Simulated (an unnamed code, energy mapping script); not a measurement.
# EuO in the rock-salt structure: exchange couplings from total energies

Wanted: the magnetic order of EuO in the rock-salt structure, its couplings and an estimate of its ordering temperature, by PBE+U (6 eV).

Calculated with the unnamed code; PBE with U = 6 eV on Eu f, ortho-atomic projectors; plane waves, U on orthogonalised atomic orbitals unless named otherwise, collinear spin, no spin–orbit coupling.

The experiments to compare with:

“Epitaxy, stoichiometry, and magnetic properties of Gd-doped EuO films on YSZ (001)” (2009, arxiv:0903.1632) quotes from earlier work for EuO, rock salt (literature value, 300 K): lattice constant a (cubic lattice constant) 5.144 Å [Literature value at room temperature, quoted for substrate matching].

For EuO, rock salt (undoped EuO, earlier literature), “Growth of EuO single crystals at reduced temperatures” (2016, arxiv:1611.07465) quotes earlier work: ordering temperature (Curie temperature of pristine EuO) 69 K [literature value quoted for comparison].

## Step 1: Set-up

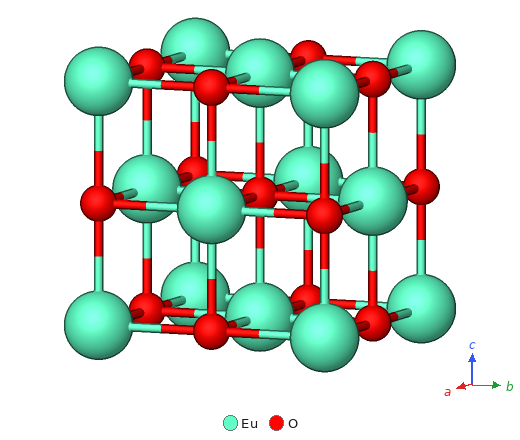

The starting structure, seen slightly off an axis (europium green, oxygen red). This picture shows the conventional cell, with its axes. Some periodic images of atoms are drawn too.

This cell was built for the study (rocksalt prototype, lattice guessed from radii), not taken from an experiment; the compound need not form in this structure.

The cell was relaxed beforehand in the unnamed code under PBE with U = 6 eV on Eu f, ortho-atomic projectors, from parallel moments.

The U corrects the self-interaction that lets semilocal functionals spread d and f electrons too far. Its value here is typed, not computed.

## Step 2: Probe run

One run in the crystal's own cell, under PBE with U = 5.4 eV on Eu f, ortho-atomic projectors, shows which elements keep a moment. Transition or f elements with 0.3 μB or more enter the spin model; moments induced on other atoms do not.

Input file input.yaml:

```yaml
crystal:
  lattice:
    - [0.0, 2.58989784, 2.58989784]
    - [2.58989784, 0.0, 2.58989784]
    - [2.58989784, 2.58989784, 0.0]
  atoms:
    - { symbol: Eu, position: [0.0, 0.0, 0.0], spin: 7.0 }
    - { symbol: O, position: [0.5, 0.5, 0.5] }
magnetization:
  spin_polarized: true
kpoints:
  mp_grid: { grid: [9, 9, 9] }
hamiltonian:
  xc: pbe
  hubbard:
    sites: [{ species: Eu, l: f, u_eff: 5.4 }]
    projectors: ortho-atomic
scf:
  occupations: { method: fermi_dirac, width: 0.05 }
output:
  eigenvalues: true
```

On the command line:

```sh
$ dft run input.yaml --threads 4 --pin off --max-ram 8192MiB --backend cpu --events-out ev --progress --plain --runs-dir out
```

Numbers of over 12 decimals in the logs are rounded to 6 here.

Log:

```text
Engine: dft, aarch64-unknown-linux-gnu
Pseudopotentials: kind: paw
Pseudopotential: Eu, paw, valence charge 17, recommended cutoff 420 eV (normal), Eu.paw
Pseudopotential: O, paw, valence charge 6, recommended cutoff 420 eV (normal), O.paw
Functional definition: PBE
  parameter kappa = 0.804
  parameter beta = 0.066725
  exchange = pbe_x(kappa = kappa, mu = beta*pi^2/3)
  correlation = pbe_c(beta = beta)
Crystal: 2 atoms, lattice volume = 34.744 Å³
Basis set: ecut = 420 eV, 645 PW (Γ)
Bands: 22, of which v1, the nominal top of the filled ones, is band 12 counted from 1 (11 counted from 0)
Symmetry: 48 space group operations
Space group: Fm-3m (ITA 225), of the structure as read, at distance tolerance 3.3e-5 Å
Magnetic group: BNS 225.116 (UNI 1618), of the structure as read, at distance tolerance 3.3e-5 Å
k-points: 35 of 729
Non-local potential: Eu, projectors of the file, l = 0: 3, l = 1: 2, l = 2: 2, l = 3: 3
Non-local potential: O, projectors of the file, l = 0: 2, l = 1: 2, l = 2: 1
PAW form: soft (Blöchl's): semilocal exchange-correlation on the pseudo side does not see the compensation charge
PAW one-centre angular grid: Eu, 590 points (default); XC on 64 Gauss nodes
PAW one-centre angular grid: O, 110 points (default); XC on 64 Gauss nodes
Initial density: superposition of atomic densities (chi_scale 0.1, normalization cell)
Initial wavefunctions: pseudopotential atomic-orbital guess
Functional: x = pbe(κ = 0.804, μ = 0.219515), c = pbe(β = 0.066725)
SCF iter   1: F=—  HF=-9336.492030 eV  |F-HF|=—  |Δ(HF+E_count)|=         —  Δρ=7.83e-2 (↑7.83e-2 ↓7.07e-2)  dr2=6.43e0  dr2_m=4.35e-1  M=6.969 μB ∫|m|=7.023 μB  β_m=0.30  ethr=3.10e-3  ⟨swp⟩=5.6  Hψ=6683  notcnv=0  defer=12
preconditioner: auto → Kerker (q_TF=auto, 2.547 Å⁻¹)  [metal: Δε(μ)=0.088 eV  Ē_g=16.494 eV  σ=0.050 eV  W_gap=0.39  n_scr=14 (ndim 8)  ℏωp=28.9 eV  f_vac=0.000  D(μ)=0.20/eV (n_scr^D=0)]
spin=Collinear: Kerker preconditioning applied to the charge; magnetization (m = ρ↑ − ρ↓) channel mixes plain (no charge-response kernel on spin).
SCF iter   2: F=—  HF=-9335.645804 eV  |F-HF|=—  |Δ(HF+E_count)|=   8.46e-1  Δρ=4.34e-2 (↑4.34e-2 ↓3.75e-2)  dr2=1.70e0  dr2_m=2.09e-1  M=6.985 μB ∫|m|=7.082 μB  β_m=0.44  ethr=3.10e-3  ⟨swp⟩=2.8  Hψ=3487  notcnv=0
SCF iter   3: F=—  HF=-9336.218824 eV  |F-HF|=—  |Δ(HF+E_count)|=   5.73e-1  Δρ=2.56e-2 (↑2.56e-2 ↓1.54e-2)  dr2=3.51e-1  dr2_m=4.41e-2  M=7.000 μB ∫|m|=7.160 μB  β_m=0.72  ethr=3.10e-3  ⟨swp⟩=2.9  Hψ=2935  notcnv=0
SCF iter   4: F=—  HF=-9336.538161 eV  |F-HF|=—  |Δ(HF+E_count)|=   3.19e-1  Δρ=8.40e-3 (↑8.40e-3 ↓5.82e-3)  dr2=5.20e-2  dr2_m=4.27e-3  M=7.000 μB ∫|m|=7.182 μB  β_m=0.70  ethr=1.53e-3  ⟨swp⟩=2.7  Hψ=3598  notcnv=0
[...]
preconditioner: auto → none  [insulator: Δε(μ)=0.250 eV  Ē_g=15.706 eV  σ=0.050 eV  W_gap=0.83  n_scr=14 (ndim 8)  ℏωp=28.9 eV  f_vac=0.000  D(μ)=0.03/eV (n_scr^D=0)  ε∞_Penn≈4.4]
SCF iter   2: F=—  HF=-9336.552980 eV  |F-HF|=—  |Δ(HF+E_count)|=   7.23e-5  Δρ=6.73e-4 (↑6.73e-4 ↓1.46e-4)  dr2=1.97e-4  dr2_m=2.53e-5  M=7.000 μB ∫|m|=7.191 μB  β_m=0.30  ethr=3.20e-8  ⟨swp⟩=3.0  Hψ=3251  notcnv=0
SCF iter   3: F=—  HF=-9336.552908 eV  |F-HF|=—  |Δ(HF+E_count)|=   7.23e-5  Δρ=1.11e-4 (↑1.11e-4 ↓8.59e-5)  dr2=8.78e-6  dr2_m=8.12e-7  M=7.000 μB ∫|m|=7.191 μB  β_m=0.28  ethr=3.20e-8  ⟨swp⟩=2.4  Hψ=2872  notcnv=0
SCF iter   4: F=—  HF=-9336.552906 eV  |F-HF|=—  |Δ(HF+E_count)|=   1.73e-6  Δρ=3.29e-5 (↑3.29e-5 ↓2.16e-5)  dr2=1.71e-7  dr2_m=1.62e-7  M=7.000 μB ∫|m|=7.191 μB  β_m=0.28  ethr=3.20e-8  ⟨swp⟩=2.4  Hψ=2075  notcnv=0
SCF iter   5: F=—  HF=-9336.552906 eV  |F-HF|=—  |Δ(HF+E_count)|=   1.00e-7  Δρ=2.80e-5 (↑2.80e-5 ↓1.89e-5)  dr2=6.12e-8  dr2_m=1.31e-7  M=7.000 μB ∫|m|=7.191 μB  β_m=0.64  ethr=4.35e-10  ⟨swp⟩=4.0  Hψ=4621  notcnv=0
SCF iter   6: F=-9336.552906 eV  HF=-9336.552906 eV  |F-HF|=7.91e-9  |Δ(HF+E_count)|=   2.07e-7  Δρ=5.32e-6 (↑5.32e-6 ↓5.18e-6)  dr2=1.70e-9  dr2_m=7.31e-9  M=7.000 μB ∫|m|=7.191 μB  ethr=2.66e-10  ⟨swp⟩=4.1  Hψ=4949  notcnv=0
SCF 1 converged in 6 iterations: F = -9336.552906 eV  dr2 = 1.70e-9
[...]
SCF converged after 15 iterations (9 of them in the search for the orbital order of the open f shells)
Magnetization: 7.0000 μB (15.0000 up, 8.0000 down)
Absolute magnetization: 7.1911 μB (∫|ρ↑−ρ↓|, with the PAW one-centre terms)
Spin contamination: 0.0132 ħ² per cell (⟨S²⟩ above its minimum at these occupations)
Per-site moments (μB) at R_I (Å): [(6.765552, 1.068332859), (-0.083304, 1.068332859)]
Free energy (F): -9336.552906 eV
Harris-Foulkes:  -9336.552906 eV  (|F-HF|=7.91e-9)
Internal energy: -9336.552494 eV  (E = F + TS)
E sigma→0 (E₀):  -9336.552700 eV
Entropy (-TS):   -0.000413 eV (-0.206 meV/atom)
Fermi energy:    12.700671 eV
--- Per-component energies (eV) ---
  E_band       = 49.196368
  E_kinetic    = 526.595378
  E_local      = -1992.961805  (includes V_loc(G=0)·N_el)
  E_nonlocal   = 527.548321
  E_hartree    = 783.147533
  E_xc         = -252.087567
  E_vxc        = -298.473071  (∫ρ·V_xc dr)
  E_hubbard    = 0.238482  (on-site DFT+U / exact-exchange correction)
  E_vhub       = -18.282825  (the Hubbard potential's part of the band-sum identity)
  E_paw        = -6548.849915  (= ΣΔE_a)
  E_vpaw       = -261.527320  (= ΣTr[D̂ρ^β])
  E_aug_tail   = 0.002348  (compensation charges beyond the density's cutoff)
  E_ewald      = -2380.185269
  E_smearing   = -0.000413  (= −TS)
  E_closure    = -0.000000  (closes the sum)
  Σ components = -9336.552906   (vs F -9336.552906, Δ=0.00e0)
--- Band table (eV; the first three rows and the last of 70) ---
  k-point 0 ↑: bands = [... 8 lower, 11.5041, 11.9276, 11.9276, 11.9276, 12.5835, 12.5835, 12.5835, 13.4850, ... 6 higher]
  k-point 1 ↑: bands = [... 8 lower, 11.5171, 11.8871, 11.8871, 11.9285, 12.3783, 12.4504, 12.4504, 14.1309, ... 6 higher]
  k-point 2 ↑: bands = [... 8 lower, 11.5574, 11.8010, 11.8010, 11.9312, 12.1260, 12.1963, 12.1963, 15.4685, ... 6 higher]
  k-point 34 ↓: bands = [... 8 lower, 15.8764, 16.9164, 19.1421, 21.2761, 21.4089, 21.5287, 21.9110, 21.9436, ... 6 higher]
Occupation matrices written to <dir>
```

Elapsed: 8 s, on 4 threads of Arm Neoverse N1, shared host; peak memory 0.38 GiB.

Reading the cycles: dr2 is the Hartree energy of the density residual (eV), the measure of convergence; HF is the Harris–Foulkes estimate of the energy, which meets the free energy F at convergence.

Spin moment in the sphere by atom:

| atom | spin moment in the sphere (μB) |
| --- | --- |
| Eu1 | 6.77 |
| O2 | -0.08 |

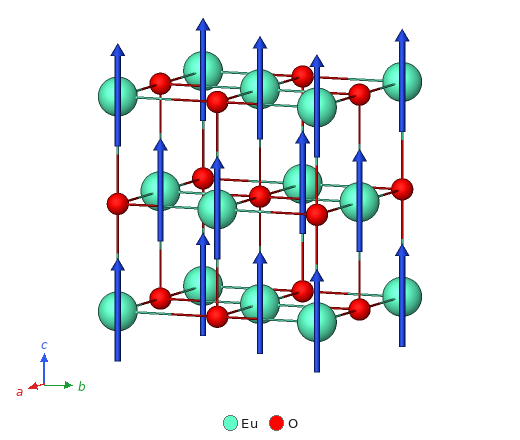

Spin moment in the sphere as arrows, the longest 6.77 μB. Up and down stand for the sign. Arrows give size and sign along the axis of quantisation, drawn up and down the page. Some periodic images of atoms are drawn too.

The run ends ferromagnetic; Eu carries the moments.

## Step 3: Seed run in the crystal's own cell

A corrected shell can settle in several orbital fillings. One parallel run, with an occupation width a fifth wider than the orders use, therefore is to supply the occupation matrices. All orders start from them.

input.yaml, the sections that differ from step 2:

```yaml
hamiltonian:
  xc: pbe
  hubbard:
    sites: [{ species: Eu, l: f, u_eff: 6.0 }]
    projectors: ortho-atomic
scf:
  occupations: { method: fermi_dirac, width: 0.06 }
# crystal, magnetization, kpoints, output: as in step 2
```

Log:

```text
[...]
Crystal: 2 atoms, lattice volume = 34.744 Å³
Basis set: ecut = 420 eV, 645 PW (Γ)
Bands: 22, of which v1, the nominal top of the filled ones, is band 12 counted from 1 (11 counted from 0)
Symmetry: 48 space group operations
[...]
k-points: 35 of 729
[...]
SCF iter   1: F=—  HF=-9336.370907 eV  |F-HF|=—  |Δ(HF+E_count)|=         —  Δρ=8.06e-2 (↑8.06e-2 ↓7.08e-2)  dr2=6.54e0  dr2_m=4.57e-1  M=6.980 μB ∫|m|=7.035 μB  β_m=0.30  ethr=3.10e-3  ⟨swp⟩=5.5  Hψ=6671  notcnv=0  defer=18
[...]
SCF iter   6: F=-9336.527809 eV  HF=-9336.527809 eV  |F-HF|=3.91e-9  |Δ(HF+E_count)|=   1.08e-7  Δρ=4.19e-6 (↑3.72e-6 ↓4.19e-6)  dr2=9.81e-10  dr2_m=4.20e-9  M=7.000 μB ∫|m|=7.189 μB  ethr=1.18e-10  ⟨swp⟩=1.1  Hψ=4175  notcnv=0
SCF 1 converged in 6 iterations: F = -9336.527809 eV  dr2 = 9.81e-10
[...]
SCF converged after 15 iterations (9 of them in the search for the orbital order of the open f shells)
an eigenvalue changed by more than its tolerance at an iteration that met the thresholds in force, so the SCF went on 1 time: the last check found none over its tolerance
Magnetization: 7.0000 μB (15.0000 up, 8.0000 down)
Absolute magnetization: 7.1893 μB (∫|ρ↑−ρ↓|, with the PAW one-centre terms)
[...]
Per-site moments (μB) at R_I (Å): [(6.772706, 1.068332859), (-0.082680, 1.068332859)]
Free energy (F): -9336.527809 eV
[...]
Internal energy: -9336.527557 eV  (E = F + TS)
E sigma→0 (E₀):  -9336.527683 eV
Entropy (-TS):   -0.000252 eV (-0.126 meV/atom)
Fermi energy:    12.631153 eV
[...]
--- Band table (eV; the first three rows and the last of 70) ---
  k-point 0 ↑: bands = [... 8 lower, 11.2673, 11.6952, 11.6952, 11.6952, 12.4225, 12.4225, 12.4225, 13.5009, ... 6 higher]
  k-point 1 ↑: bands = [... 8 lower, 11.2821, 11.6554, 11.6554, 11.6961, 12.2018, 12.2784, 12.2784, 14.1448, ... 6 higher]
  k-point 2 ↑: bands = [... 8 lower, 11.3260, 11.5697, 11.5697, 11.6989, 11.9208, 11.9985, 11.9985, 15.4829, ... 6 higher]
  k-point 34 ↓: bands = [... 8 lower, 15.8847, 16.9289, 19.1526, 21.4281, 21.6714, 21.7693, 22.2289, 22.2511, ... 6 higher]
Occupation matrices written to <dir>
```

It took 6.7 s on 4 threads; peak memory 0.38 GiB.

Numbers from this step:

* final state: ferromagnetic
* electrons in the corrected shells: 6.955 e
* largest moment: 6.773 μB

(Continued in part 2 of 4.)

[Logs and program files are shortened in this print: banners, set-up blocks, solver, clock and traceback lines can be left out without a mark of their own.]

[Logs are printed without paths, hosts, clocks, repeated set-up lines and the standing remarks that a program may print on its own settings, such as how far it seeks lower states.]

[Hosts, paths, dates, database ids (printed as entryN), source tags and the programs' standing remarks are cut or masked in the printed files.]

[Where a cell is said to come from a database of computed structures, the database is the Materials Project.]
